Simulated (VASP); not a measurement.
Band-structure run, with input and output: CoSi (part 1 of 2)

- system: CoSi (P2₁3, 8 atoms in the cell)
- method: Kohn-Sham DFT of a periodic cell, PBE, VASP PAW PBE potentials, recommended, release 54, spin-polarised (VASP 6.6.1)

The structure derives from an entry of the Crystallography Open Database.

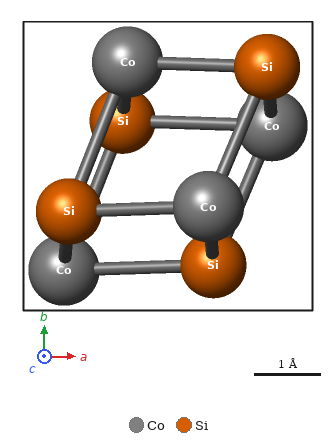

Fig. 1: The input geometry (ball-and-stick view of the cell of the calculation, along the c axis).

INCAR
```
SYSTEM = CoSi
PREC = Accurate
ENCUT = 520
EDIFF = 1E-6
ISMEAR = -1
SIGMA = 0.05
LREAL = .False.
LASPH = .True.
NELM = 120
ALGO = Normal
ISIF = 2
LWAVE = .False.
LCHARG = .False.
ISPIN = 2
MAGMOM = 2 2 2 2 0 0 0 0
LORBIT = 11
LMAXMIX = 4
GGA = PE
```

KPOINTS
```
regular mesh
0
Gamma
  6 6 6
  0 0 0
```

KPOINTS_OPT
```
path GXMGRX,MR
10
line-mode
reciprocal
 0.0000000000  0.0000000000  0.0000000000  G
 0.0000000000  0.5000000000  0.0000000000  X

 0.0000000000  0.5000000000  0.0000000000  X
 0.5000000000  0.5000000000  0.0000000000  M

 0.5000000000  0.5000000000  0.0000000000  M
 0.0000000000  0.0000000000  0.0000000000  G

 0.0000000000  0.0000000000  0.0000000000  G
 0.5000000000  0.5000000000  0.5000000000  R

 0.5000000000  0.5000000000  0.5000000000  R
 0.0000000000  0.5000000000  0.0000000000  X

 0.5000000000  0.5000000000  0.0000000000  M
 0.5000000000  0.5000000000  0.5000000000  R
```

POSCAR
```
CoSi
1.0
    4.4380000000      0.0000000000      0.0000000000
    0.0000000000      4.4380000000      0.0000000000
    0.0000000000      0.0000000000      4.4380000000
Co Si
4 4
Direct
    0.8600000000      0.6400000000      0.3600000000
    0.6400000000      0.3600000000      0.8600000000
    0.3600000000      0.8600000000      0.6400000000
    0.1400000000      0.1400000000      0.1400000000
    0.1570000000      0.3430000000      0.6570000000
    0.3430000000      0.6570000000      0.1570000000
    0.6570000000      0.1570000000      0.3430000000
    0.8430000000      0.8430000000      0.8430000000
```

Hardware: 1 thread of Intel Xeon (Granite Rapids), 64 GiB of memory available, shared host.

Launched with:
```bash
cat potpaw_PBE.54/Co/POTCAR potpaw_PBE.54/Si/POTCAR > POTCAR
mpirun -np 1 vasp_std > vasp.out
```

OSZICAR
```
N       E                     dE             d eps       ncg     rms          rms(c)
DAV:   1     0.354416587592E+03    0.35442E+03   -0.22059E+04  3360   0.169E+03
DAV:   2    -0.292544272803E+02   -0.38367E+03   -0.36756E+03  3360   0.368E+02
DAV:   3    -0.579731199461E+02   -0.28719E+02   -0.27189E+02  3629   0.121E+02
DAV:   4    -0.592506971195E+02   -0.12776E+01   -0.12582E+01  4388   0.229E+01
DAV:   5    -0.593011949250E+02   -0.50498E-01   -0.50434E-01  4401   0.439E+00    0.300E+01
DAV:   6    -0.672216069639E+02   -0.79204E+01   -0.12884E+02  4526   0.141E+02    0.298E+01
DAV:   7    -0.544191641907E+02    0.12802E+02   -0.53486E+01  3967   0.103E+02    0.805E+00
DAV:   8    -0.548398737124E+02   -0.42071E+00   -0.50142E+00  4055   0.124E+01    0.343E+00
DAV:   9    -0.547357921214E+02    0.10408E+00   -0.33263E-01  4457   0.690E+00    0.154E+00
DAV:  10    -0.547363516115E+02   -0.55949E-03   -0.22187E-02  4673   0.127E+00    0.719E-01
DAV:  11    -0.547318418706E+02    0.45097E-02   -0.63032E-03  5020   0.787E-01    0.279E-01
DAV:  12    -0.547323290716E+02   -0.48720E-03   -0.10737E-03  4277   0.400E-01    0.125E-01
DAV:  13    -0.547323753236E+02   -0.46252E-04   -0.18075E-04  5209   0.135E-01    0.523E-02
DAV:  14    -0.547323725928E+02    0.27309E-05   -0.29052E-05  4148   0.549E-02    0.289E-02
DAV:  15    -0.547323704806E+02    0.21121E-05   -0.44203E-06  3321   0.158E-02    0.110E-02
DAV:  16    -0.547323703585E+02    0.12213E-06   -0.12132E-06  2078   0.913E-03
   1 F= -.54732370E+02 E0= -.54725083E+02  d E =-.145754E-01  mag=    -0.0001
       N       E                     dE             ncg
DAV:   1     0.199084178074E+05   -0.42762E+04     3360
DAV:   2     0.110399652555E+05   -0.88685E+04     3360
DAV:   3     0.104478044580E+05   -0.59216E+03     3571
DAV:   4     0.104283416152E+05   -0.19463E+02     4148
DAV:   5     0.104276377693E+05   -0.70385E+00     4279
DAV:   6     0.104275998571E+05   -0.37912E-01     4796
DAV:   7     0.104275990359E+05   -0.82119E-03     4568
DAV:   8     0.104275990254E+05   -0.10438E-04     3598
DAV:   9     0.104275990249E+05   -0.52081E-06     2481
       N       E                     dE             ncg
DAV:   1     0.198234033231E+05   -0.58633E+04     3360
DAV:   2     0.109763000097E+05   -0.88471E+04     3360
DAV:   3     0.104055149072E+05   -0.57079E+03     3834
DAV:   4     0.103873490601E+05   -0.18166E+02     4276
DAV:   5     0.103867049133E+05   -0.64415E+00     4433
DAV:   6     0.103866707352E+05   -0.34178E-01     4878
DAV:   7     0.103866700393E+05   -0.69588E-03     4626
DAV:   8     0.103866700323E+05   -0.69976E-05     3680
DAV:   9     0.103866700318E+05   -0.53841E-06     2609
       N       E                     dE             ncg
DAV:   1     0.295397966195E+05   -0.93230E+04     1680
DAV:   2     0.251464788605E+05   -0.43933E+04     1680
DAV:   3     0.248698882385E+05   -0.27659E+03     1936
DAV:   4     0.248617829983E+05   -0.81052E+01     2096
DAV:   5     0.248614741002E+05   -0.30890E+00     2236
DAV:   6     0.248614581116E+05   -0.15989E-01     2440
DAV:   7     0.248614579214E+05   -0.19014E-03     2290
DAV:   8     0.248614579180E+05   -0.33787E-05     1832
DAV:   9     0.248614579178E+05   -0.27530E-06     1348
```

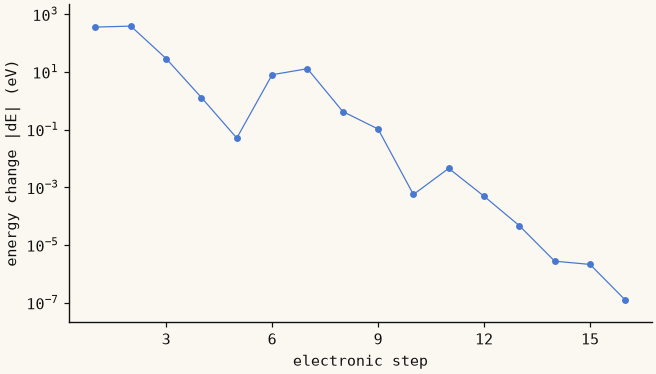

Fig. 2: Convergence of the self-consistent field: energy change |dE| against the electronic step. It takes 16 electronic steps. The density is held fixed in the first few steps, and dE rises again when its update begins.

Parts of OUTCAR
```
SYSTEM = CoSi
   PREC = Accurate
   ENCUT = 520
   EDIFF = 1E-6
   ISMEAR = -1
   LREAL = .False.
   LASPH = .True.
   NELM = 120
   ISIF = 2
   ISPIN = 2
   LORBIT = 11
   GGA = PE

 ion  position               nearest neighbor table
   1  0.860  0.640  0.360-   5 2.28   6 2.33   7 2.33   8 2.33   7 2.47   8 2.47   6 2.47   2 2.72
                             2 2.72   4 2.72   4 2.72   3 2.72   3 2.72
   2  0.640  0.360  0.860-   6 2.28   5 2.33   7 2.33   8 2.33   5 2.47   7 2.47   8 2.47   1 2.72
                             1 2.72   3 2.72   3 2.72   4 2.72   4 2.72
   3  0.360  0.860  0.640-   7 2.28   6 2.33   5 2.33   8 2.33   6 2.47   5 2.47   8 2.47   4 2.72
                             2 2.72   2 2.72   4 2.72   1 2.72   1 2.72
   4  0.140  0.140  0.140-   8 2.28   6 2.33   7 2.33   5 2.33   6 2.47   5 2.47   7 2.47   1 2.72
                             3 2.72   3 2.72   1 2.72   2 2.72   2 2.72
   5  0.157  0.343  0.657-   1 2.28   2 2.33   3 2.33   4 2.33   3 2.47   4 2.47   2 2.47   8 2.75
                             6 2.75   6 2.75   8 2.75   7 2.75   7 2.75
   6  0.343  0.657  0.157-   2 2.28   1 2.33   3 2.33   4 2.33   1 2.47   3 2.47   4 2.47   8 2.75
                             5 2.75   5 2.75   7 2.75   7 2.75   8 2.75
   7  0.657  0.157  0.343-   3 2.28   2 2.33   1 2.33   4 2.33   2 2.47   1 2.47   4 2.47   8 2.75
                             8 2.75   5 2.75   6 2.75   6 2.75   5 2.75
   8  0.843  0.843  0.843-   4 2.28   2 2.33   3 2.33   1 2.33   2 2.47   1 2.47   3 2.47   5 2.75
                             6 2.75   7 2.75   7 2.75   5 2.75   6 2.75

  LATTYP: Found a simple cubic cell.
 ALAT       =     4.4380000000

  Lattice vectors:

 A1 = (   4.4380000000,   0.0000000000,   0.0000000000)
 A2 = (   0.0000000000,   4.4380000000,   0.0000000000)
 A3 = (   0.0000000000,   0.0000000000,   4.4380000000)

Analysis of symmetry for initial positions (statically):
=====================================================================
 Subroutine PRICEL returns:
 Original cell was already a primitive cell.

 Routine SETGRP: Setting up the symmetry group for a
 simple cubic supercell.

 Subroutine GETGRP returns: Found 12 space group operations
 (whereof  3 operations were pure point group operations)
 out of a pool of 48 trial point group operations.

The static configuration has the point symmetry C_3 .
 The point group associated with its full space group is T   .

Analysis of symmetry for dynamics (positions and initial velocities):
=====================================================================
 Subroutine PRICEL returns:
 Original cell was already a primitive cell.

 Routine SETGRP: Setting up the symmetry group for a
 simple cubic supercell.

 Subroutine GETGRP returns: Found 12 space group operations
 (whereof  3 operations were pure point group operations)
 out of a pool of 48 trial point group operations.

The dynamic configuration has the point symmetry C_3 .
 The point group associated with its full space group is T   .

Analysis of structural, dynamic, and magnetic symmetry:
=====================================================================
 Subroutine PRICEL returns:
 Original cell was already a primitive cell.

 Routine SETGRP: Setting up the symmetry group for a
 simple cubic supercell.

 Subroutine GETGRP returns: Found 12 space group operations
 (whereof  3 operations were pure point group operations)
 out of a pool of 48 trial point group operations.

The overall configuration has the point symmetry C_3 .
 The point group associated with its full space group is T   .

 Subroutine INISYM returns: Found 12 space group operations
 (whereof  3 operations are pure point group operations),
 and found     1 'primitive' translations

----------------------------------------------------------------------------------------

                                     Primitive cell

  volume of cell :      87.4102

  direct lattice vectors                    reciprocal lattice vectors
     4.438000000  0.000000000  0.000000000     0.225326724  0.000000000  0.000000000
     0.000000000  4.438000000  0.000000000     0.000000000  0.225326724  0.000000000
     0.000000000  0.000000000  4.438000000     0.000000000  0.000000000  0.225326724

  length of vectors
     4.438000000  4.438000000  4.438000000     0.225326724  0.225326724  0.225326724

  position of ions in fractional coordinates (direct lattice)
     0.860000000  0.640000000  0.360000000
     0.640000000  0.360000000  0.860000000
     0.360000000  0.860000000  0.640000000
     0.140000000  0.140000000  0.140000000
     0.157000000  0.343000000  0.657000000
     0.343000000  0.657000000  0.157000000
     0.657000000  0.157000000  0.343000000
     0.843000000  0.843000000  0.843000000

  ion indices of the primitive-cell ions
   primitive index   ion index
                 1           1
                 2           2
                 3           3
                 4           4
                 5           5
                 6           6
                 7           7
                 8           8

----------------------------------------------------------------------------------------

 KPOINTS: regular mesh

Automatic generation of k-mesh.
 Grid dimensions read from file:
 generate k-points for:    6    6    6

 Generating k-lattice:

  Cartesian coordinates                     Fractional coordinates (reciprocal lattice)
     0.037554454  0.000000000  0.000000000     0.166666667  0.000000000  0.000000000
     0.000000000  0.037554454  0.000000000     0.000000000  0.166666667  0.000000000
     0.000000000  0.000000000  0.037554454     0.000000000  0.000000000  0.166666667

  Length of vectors
     0.037554454  0.037554454  0.037554454

  Shift w.r.t. Gamma in fractional coordinates (k-lattice)
     0.000000000  0.000000000  0.000000000

 Subroutine IBZKPT returns following result:
 ===========================================

 Found     24 irreducible k-points:

 Following reciprocal coordinates:
            Coordinates               Weight
  0.000000  0.000000  0.000000      1.000000
  0.166667  0.000000  0.000000      6.000000
  0.333333  0.000000  0.000000      6.000000
  0.500000  0.000000  0.000000      3.000000
  0.166667  0.166667  0.000000     12.000000
  0.333333  0.166667  0.000000     12.000000
 -0.166667  0.333333  0.000000     12.000000
  0.500000  0.166667  0.000000      6.000000
 -0.166667  0.500000  0.000000      6.000000
  0.333333  0.333333  0.000000     12.000000
  0.500000  0.333333  0.000000      6.000000
 -0.333333  0.500000  0.000000      6.000000
  0.500000  0.500000  0.000000      3.000000
  0.166667  0.166667  0.166667      8.000000
  0.333333  0.166667  0.166667     24.000000
  0.500000  0.166667  0.166667     12.000000
  0.333333  0.333333  0.166667     24.000000
  0.500000  0.333333  0.166667     12.000000
 -0.333333  0.500000  0.166667     12.000000
  0.500000  0.500000  0.166667      6.000000
  0.333333  0.333333  0.333333      8.000000
  0.500000  0.333333  0.333333     12.000000
  0.500000  0.500000  0.333333      6.000000
  0.500000  0.500000  0.500000      1.000000
   k-points           NKPTS =     24   k-points in BZ     NKDIM =     24   number of bands    NBANDS=     35
   number of dos      NEDOS =    301   number of ions     NIONS =      8
   total plane-waves  NPLWV =  46656
   dimension x,y,z NGX =    36 NGY =   36 NGZ =   36
   dimension x,y,z NGXF=    72 NGYF=   72 NGZF=   72
   ions per type =               4   4
   NGX,Y,Z   is equivalent  to a cutoff of  13.49, 13.49, 13.49 a.u.
   NGXF,Y,Z  is equivalent  to a cutoff of  26.97, 26.97, 26.97 a.u.
 SYSTEM =  CoSi
   PREC   = accura    normal or accurate (medium, high low for compatibility)
   ISTART =      0    job   : 0-new  1-cont  2-samecut
   ICHARG =      2    charge: 1-file 2-atom 10-const
   ISPIN  =      2    spin polarized calculation?
   LNONCOLLINEAR =      F non collinear calculations
   LSORBIT =      F    spin-orbit coupling
   LASPH  =      T    aspherical Exc in radial PAW
   ENCUT  =  520.0 eV  38.22 Ry    6.18 a.u.   8.25  8.25  8.25*2*pi/ulx,y,z
   NELM   =    120;   NELMIN=  2; NELMDL= -5     # of ELM steps
   EDIFF  = 0.1E-05   stopping-criterion for ELM
   LREAL  =      F    real-space projection
   EDIFFG = 0.1E-04   stopping-criterion for IOM
   NSW    =      0    number of steps for IOM
   IBRION =     -1    ionic relax: 0-MD 1-quasi-New 2-CG
   NFREE  =      0    steps in history (QN), initial steepest desc. (CG)
   ISIF   =      2    stress and relaxation
   ISYM   =      2    0-nonsym 1-usesym 2-fastsym
   POTIM  = 0.5000    time-step for ionic-motion
   TEBEG  =    0.0;   TEEND  =   0.0 temperature during run
   PSTRESS=    0.0 pullay stress
   NELECT =      52.0000    total number of electrons
   NUPDOWN=      -1.0000    fix difference up-down
   EMIN   =  10.00;   EMAX   =-10.00  energy-range for DOS
   EFERMI =   0.00;   METHOD = LEGACY
   ISMEAR =    -1;   SIGMA  =   0.05  broadening in eV -4-tet -1-fermi 0-gaus
   EFERMI_NEDOS =   21; number of points for ismear=-14 and -15
   IALGO  =     38    algorithm
   IMIX   =      4    mixing-type and parameters
     AMIX     =   0.40;   BMIX     =  1.00
     AMIX_MAG =   1.60;   BMIX_MAG =  1.00
  volume/ion in A,a.u.               =      10.93        73.73
  Fermi-wavevector in a.u.,A,eV,Ry     =   1.376856  2.601881 25.793021  1.895734
  Thomas-Fermi vector in A             =   2.502063
   LORBIT       =     11    0 simple, 1 ext, 2 COOP (PROOUT), +10 PAW based schemes
   GGA     = PE    functional components
   LHFCALC =     F    Hartree Fock is set to
   AEXX    =    0.0000 exact exchange contribution
   IVDW    =     0    specifies the selected vdW correction
   LEPSILON=     F    determine dielectric tensor
   LRPA    =     F    only Hartree local field effects (RPA)
 spin polarized calculation
  energy-cutoff  :      520.00
  volume of cell :       87.41
 maximum number of plane-waves:      2373
 NGX is ok and might be reduce to    36
   NGX = 17   NGY = 17   NGZ = 17

 number of electron      51.9999992 magnetization       0.0360600

 number of electron      51.9999992 magnetization      -0.0009988

 Free energy of the ion-electron system (eV)
  ---------------------------------------------------
  ext. energy  EPLUGINS =         0.00000000
  ---------------------------------------------------
  free energy    TOTEN  =       -54.73237036 eV

  energy without entropy =      -54.71779494  energy(sigma->0) =      -54.72508265

 E-fermi :  12.0906     XC(G=0): -12.8397     alpha+bet :-19.7775

 val. band max:       12.0396257368   @ k =   0.0000   0.0000   0.0000
 cond. band min:      12.1341050726   @ k =   0.5000   0.5000   0.3333
 fundamental gap:      0.0944793358
 Fermi energy:        12.0905975863

 spin component 1

 k-point     1 :       0.0000    0.0000    0.0000
  band No.  band energies     occupation
      1      -1.5954      1.00000
      2       3.8864      1.00000
      3       3.8864      1.00000
      4       3.8864      1.00000
      5       6.5957      1.00000
      6       6.5957      1.00000
      7       6.5957      1.00000
      8       8.3037      1.00000
      9       8.3037      1.00000
     10       8.3037      1.00000
     11       8.8558      1.00000
     12       8.9684      1.00000
     13       8.9684      1.00000
     14       9.2949      1.00000
     15       9.2949      1.00000
     16       9.2949      1.00000
     17       9.7313      1.00000
     18       9.7313      1.00000
     19       9.7313      1.00000
     20      11.1492      1.00000
     21      11.1492      1.00000
     22      11.1492      1.00000
     23      11.2808      1.00000
     24      11.2808      1.00000
     25      12.0396      0.73486
     26      12.0396      0.73486
     27      12.0396      0.73486
     28      14.5115      0.00000
     29      14.5115      0.00000
     30      14.5115      0.00000
     31      14.9771      0.00000
     32      14.9771      0.00000
     33      15.5873      0.00000
     34      15.5873      0.00000
     35      15.5873      0.00000

 k-point     2 :       0.1667    0.0000    0.0000
  band No.  band energies     occupation
      1      -1.3897      1.00000
      2       2.7790      1.00000
      3       4.0163      1.00000
      4       4.6207      1.00000
      5       6.0591      1.00000
      6       6.7160      1.00000
      7       7.3222      1.00000
      8       7.5881      1.00000
      9       7.9059      1.00000
     10       8.6864      1.00000
     11       9.0047      1.00000
     12       9.0071      1.00000
     13       9.2059      1.00000
     14       9.2477      1.00000
     15       9.3202      1.00000
     16       9.3318      1.00000
     17       9.6311      1.00000
     18       9.7000      1.00000
     19      10.0011      1.00000
     20      10.9371      1.00000
     21      11.0118      1.00000
     22      11.2315      1.00000
     23      11.2823      1.00000
     24      11.3644      1.00000
     25      11.8037      0.99679
     26      11.9640      0.92633
     27      12.4789      0.00042
     28      13.8771      0.00000
     29      14.0095      0.00000
     30      14.2971      0.00000
     31      14.4611      0.00000
     32      15.3541      0.00000
     33      15.8662      0.00000
     34      15.9211      0.00000
     35      16.2614      0.00000
```
